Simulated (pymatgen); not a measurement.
# NaNiO₂ seen with X-rays and with neutrons

NaNiO₂, monoclinic, space group P2₁/c (No. 14), a = 5.402 Å, b = 3.001 Å, c = 5.007 Å and β = 106.5° (computed by DFT). The two patterns below are simulations from the same structure, for Cu Kα radiation (1.5418 Å) and neutrons of 1.5402 Å (without magnetic scattering). The axis Q = 4π sin θ/λ doesn’t depend on the wavelength, so lines of the same planes stand at the same place.

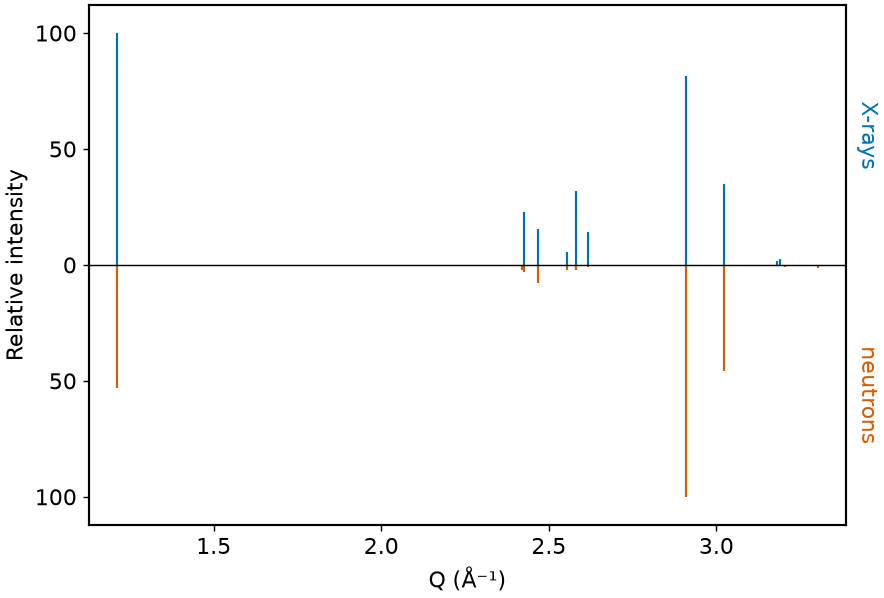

In the range that both cover, (100) (d = 5.180 Å) is the strongest line with X-rays and (111) (d = 2.159 Å) with neutrons. (100) goes from 100 % with X-rays to 53 % with neutrons. X-rays scatter from electrons, so Ni with 28 of them outweighs O with 8, and the atoms' scattering falls off towards high Q. Neutrons scatter from nuclei, without such a fall-off, and with scattering lengths that have nothing to do with the number of electrons: 10.3 fm for Ni, 3.6 fm for Na and 5.8 fm for O. The X-ray pattern was computed with B factors of 1.7 to 2.2 Å², the neutron pattern with the atoms at rest. Both patterns are scaled to their strongest line in the range shown; lines under about 1 % are missing. The run says nothing on whether this crystal structure is the stable one.

Run times and hardware (pymatgen, NaNiO2), all on 1 thread of Arm Neoverse V1, shared host:

| run | wall time |
| --- | --- |
| X-ray powder pattern | 1.5 s |
| neutron powder pattern | 1.7 s |
